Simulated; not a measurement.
# Charge state 0 of Be_Al-H in AlP (F-43m), part 2 of 2

One charge state (0) of a complex in AlP (F-43m), run in a cell of 64 host atoms with 1 Be put on a site of the host and 1 H added.

Plane-wave PAW DFT, PBE; relaxation and single points of a defect supercell.

So far. Step 2 (Relaxation, PBE): Neighbours of the added atoms: H65: P8 1.43, Be57 1.88, P31 2.98 Å.

### Step 3. Single point

Level of this step: plane-wave PAW DFT, PBE; single point of a neutral defect supercell on the structure relaxed with PBE.

The relaxed structure is kept and the sampling changed to a 2×2×2 shifted mesh. This run also reports how far each state near the gap is spread.

The sampling is now a 2×2×2 shifted mesh.

File q0.point/input.yaml:

```yaml
crystal:
  checkpoint: "../q0.relax_smeared.run"
  host: checkpoint
basis:
  ecutwfc: 420
  xc_grid: 2
hamiltonian:
  xc: pbe
kpoints:
  mp_grid: { grid: [2, 2, 2], shift: [0.5, 0.5, 0.5] }
scf:
  occupations: { method: fermi_dirac, width: 0.01 }
  max_iter: 60
output:
  forces: true
  eigenvalues: true
  charged_corrections:
    epsilon: 8.12
    static_epsilon: 10.38
    defect_position: [0.5, 0.5, 0.5]
  eigenstates: { localisation: true }
  populations: true
  band_densities: [{ bands: [v1, v1] }, { bands: [c1, c1] }]
  write_density: true
  write_potential: true
  volumetric_format: npy
checkpoint:
  read: "../q0.relax_smeared.run"
  write: "../q0.point.run"
  compress: false
  write_wavefunctions: false
  write_every: 100000
```

The run is started by

```console
dft run input.yaml --threads 4 --pin off --max-ram 7536MiB --backend cpu --events-out ev --progress --plain --runs-dir out
```

Numbers of over 12 decimals in the logs are rounded to 6 here.

The program printed:

```text
[...]
crystal.checkpoint: the structure is that of <dir>, a `relax` run, at its step 9: its result, under pbe at a charge of 0 e; 65 atoms read, 0 with a starting moment; crystal.structure_sha256 for this input is
[...]
Crystal: 65 atoms, lattice volume = 1336.253 Å³
Basis set: ecut = 420 eV, 26001 PW (Γ), exchange–correlation on 150×150×150 points (8 copies of the dense FFT grid, shifted against one another)
Bands: 193, of which v1, the nominal top of the filled ones, is band 128 counted from 1 (127 counted from 0)
Symmetry: 1 space group operations
[...]
k-points: 4 of 8 (time reversal used)
[...]
SCF iter   6: F=-40992.086383 eV  HF=-40992.086383 eV  |F-HF|=3.17e-8  |Δ(HF+E_count)|=   1.18e-6  Δρ=1.74e-6  dr2=5.70e-8  ethr=3.91e-11  ⟨swp⟩=14.2  Hψ=6721  notcnv=0
SCF 1 converged in 6 iterations: F = -40992.086383 eV  dr2 = 5.70e-8
[...]
SCF converged after 6 iterations
Free energy (F): -40992.086383 eV
[...]
Internal energy: -40992.086383 eV  (E = F + TS)
E sigma→0 (E₀):  -40992.086383 eV
Fermi energy:    5.657161 eV
[...]
--- Forces (eV/Å), atoms counted from 1 ---
  atom   1  Al     0.00380482     0.00348031    -0.00324753
  atom   2  Al     0.00760263     0.00192533    -0.00147898
  [... 5 atoms left out ...]
  atom   8  P     -0.02837153    -0.02939611     0.02919738
  [... 18 atoms left out ...]
  atom  27  Al    -0.00365158     0.00121882    -0.00620993
  atom  28  Al    -0.00315416     0.00581345    -0.00103329
  [... 2 atoms left out ...]
  atom  31  P     -0.00450503    -0.00491985     0.00536859
  [... 10 atoms left out ...]
  atom  42  Al     0.00577118     0.00106923     0.00379707
  [... 1 atom left out ...]
  atom  44  Al     0.00083494     0.00569333     0.00357435
  [... 1 atom left out ...]
  atom  46  P     -0.00517598    -0.00504058     0.00418255
  [... 6 atoms left out ...]
  atom  53  P     -0.00512337    -0.00426645     0.00558127
  [... 3 atoms left out ...]
  atom  57  Be    -0.03018283    -0.02953979     0.02951132
  [... 7 atoms left out ...]
  atom  65  H      0.09859735     0.09779091    -0.09700777
  max |Σ_I F_I| component: 3.40e-5 eV/Å
--- Band table (eV) ---
[...]
[... further k-points left out ...]
--- Löwdin populations: 65 sites ---
  site symbol       q [e]
     0     Al      2.6039
     1     Al      2.6038
  [... 5 atoms left out ...]
     7      P      5.1048
  [... 18 atoms left out ...]
    26     Al      2.6051
    27     Al      2.6051
  [... 2 atoms left out ...]
    30      P      5.5980
  [... 10 atoms left out ...]
    41     Al      2.6051
  [... 1 atom left out ...]
    43     Al      2.6051
  [... 1 atom left out ...]
    45      P      5.5981
  [... 6 atoms left out ...]
    52      P      5.5981
  [... 3 atoms left out ...]
    56     Be      0.6364
  [... 7 atoms left out ...]
    64      H      1.0653
  spilling = 0.008368 (of n_electrons = 256.000000)
--- Band densities, each state counted as filled ---
  window                                       electrons  max residual (eV)  cut levels
  bands: [v1, v1]                               2.000000             1.7e-9           1
  bands: [c1, c1]                               2.000000             1.1e-4           0
```

Elapsed: 71 s, on 4 threads of Arm Neoverse V2, shared host; peak memory 4.4 GiB; 4.6 min of CPU time.

Under PBE at a 2×2×2 shifted mesh the largest force component on this structure is 0.10 eV/Å.

From eigenstates.tsv, first k-point; energies on the run's zero. The participation number counts the atoms that a state is spread over, of 65; bands count from 0.

```csv
spin,band,energy (eV),occupation,participation,largest share on,share
both,122,4.101,2.00,52.0,P31,0.04
both,123,4.300,2.00,46.9,P64,0.04
both,124,4.301,2.00,46.9,P64,0.04
both,125,4.324,2.00,45.0,P16,0.03
both,126,4.602,2.00,50.0,P31,0.03
both,127,4.602,2.00,50.0,P46,0.03
both,128,6.734,0.00,57.6,Be57,0.05
both,129,6.875,0.00,61.1,Al3,0.02
both,130,6.875,0.00,61.1,Al2,0.02
both,131,7.340,0.00,27.8,P8,0.10
both,132,7.510,0.00,61.3,Al33,0.02
```

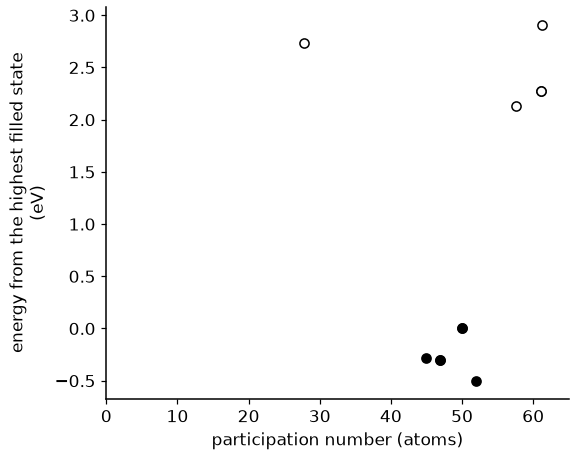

States next to the filling edge at the first k-point: energy against spread. Filled marks are occupied, open marks empty.

Under PBE at the first k-point of a 2×2×2 shifted mesh, the highest filled state is spread over 50 of 65 atoms, and the lowest empty one, 2.13 eV above it, is spread over 58 of 65 atoms.

Löwdin populations of the atoms near the centre, and their excess over far atoms of the same element, which can also hold differences between inequivalent host sites (the log counts sites from 0):

```
atom  distance from the centre (Å)  electrons  excess
Be57                          0.59      0.636       -
 H65                          1.29      1.065       -
 P46                          2.28      5.598   0.260
 P31                          2.28      5.598   0.260
 P53                          2.29      5.598   0.260
  P8                          2.71      5.105  -0.233
Al42                          3.84      2.605   0.001
Al27                          3.84      2.605   0.001
```

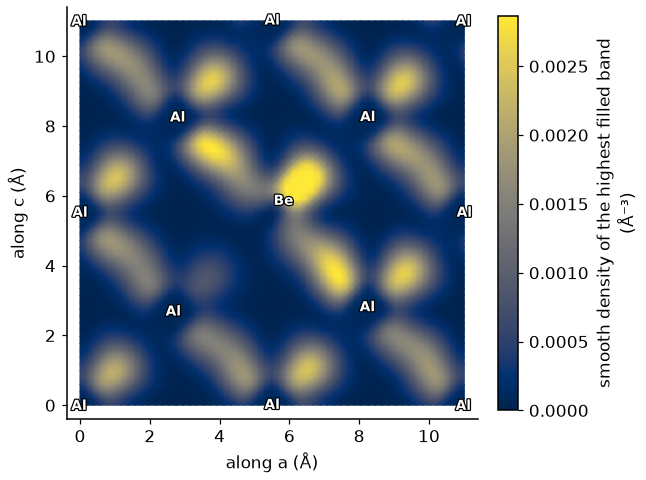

Smooth density of the highest filled band in the ac plane at fractional y = 0.500, through the centre, with atoms of Al and Be within 0.45 Å of it.

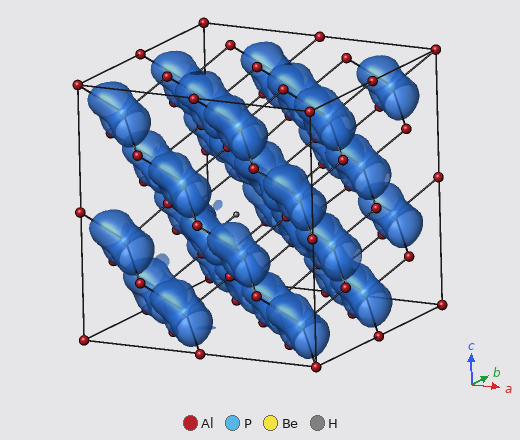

Surface of smooth density of the highest filled band = 0.0025 Å⁻³, which holds about 70 % of the integral of its size. Bonds to atoms that aren't drawn are left out.

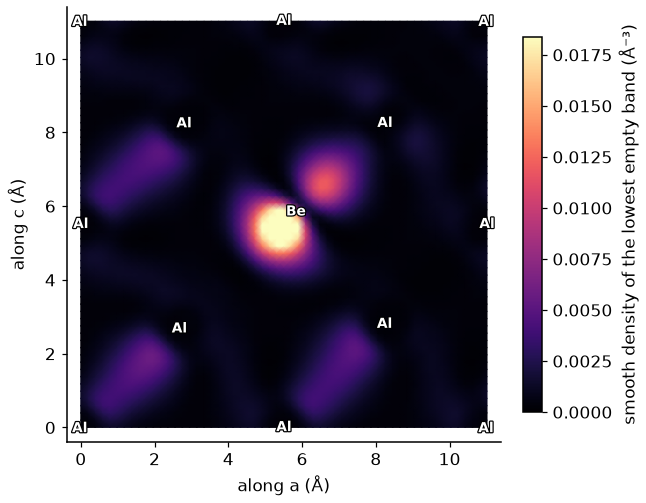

Smooth density of the lowest empty band in the ac plane at fractional y = 0.500, through the centre, with atoms of Al and Be within 0.45 Å of it.

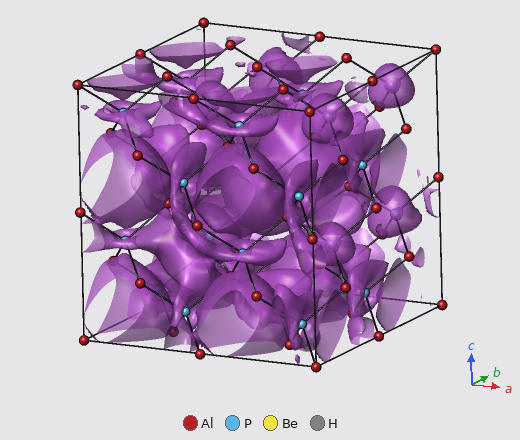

Surface of smooth density of the lowest empty band = 0.0012 Å⁻³, which holds about 70 % of the integral of its size. Bonds to atoms that aren't drawn are left out.

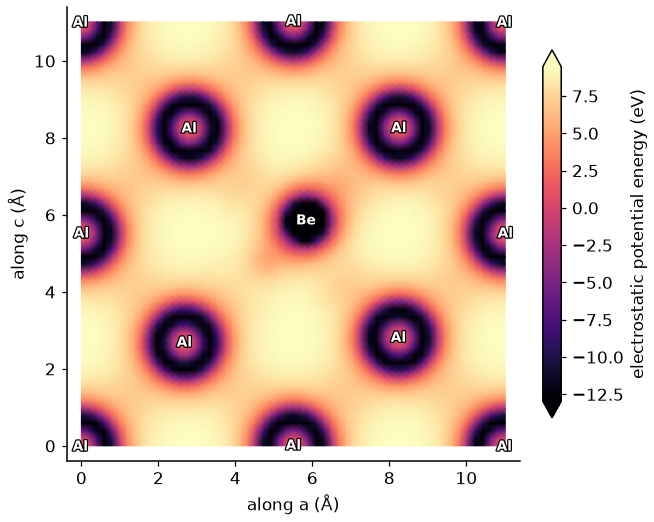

Electrostatic potential energy in the ac plane at fractional y = 0.500, through the centre, with atoms of Al and Be within 0.45 Å of it. With pseudopotentials it is smooth inside the atoms' cores, unlike the true potential.

From the caveats of place-levels on the PBE run of this state at a 2×2×2 shifted mesh, each cut to its opening words:

- charge 0: its displacements don't fall off away from the defect: farther atoms stand 0.02 Å off the host's places

### Step 4. Summary of results

```
charge                                                                 : 0
total moment                                                           : none, the run has no spin polarisation
energy gained in the first finished relaxation of this state as set up : 6.16 eV, from the start as set up
largest displacement from the places given at the start                : 0.59 Å
atoms nearest to the centre                                            : Be 0.59, H 1.29, P 2.28, P 2.28, P 2.29, P 2.71 Å
highest filled state at the first k-point                              : spread over 50 of 65 atoms
lowest empty state at the first k-point                                : 2.13 eV above it, spread over 58 of 65 atoms
```

At charge 0 the cell relaxes by 6.16 eV from its start (a figure that depends in part on that start) in its first finished relaxation; after the last one (PBE) atoms stand up to 0.59 Å from the places given at the start; at the first k-point the highest filled state is spread over 50 of 65 atoms and the lowest empty one lies 2.13 eV above it. place-levels (PBE) holds charge 0 at 0 μB. The energy fell by 6.163 eV from the randomly displaced start; against the sites as typed, Be57 ends farthest off, by 0.59 Å, once the mean shift is taken out. Limits: PBE makes the gap too small and tends to spread out bound carriers.

[Logs are printed without paths, hosts, clocks, repeated set-up lines and the standing remarks that a program may print on its own settings, such as how far it seeks lower states.]

[Hosts, paths, dates, database ids (printed as entryN), source tags and the programs' standing remarks are cut or masked in the printed files.]

[A defect's name tells the site on which it was built; relaxed atoms can leave that site.]

[For some hosts the program warned that the k-mesh of the response run may be too coarse for force constants and the static dielectric constant; such warnings are not shown here.]
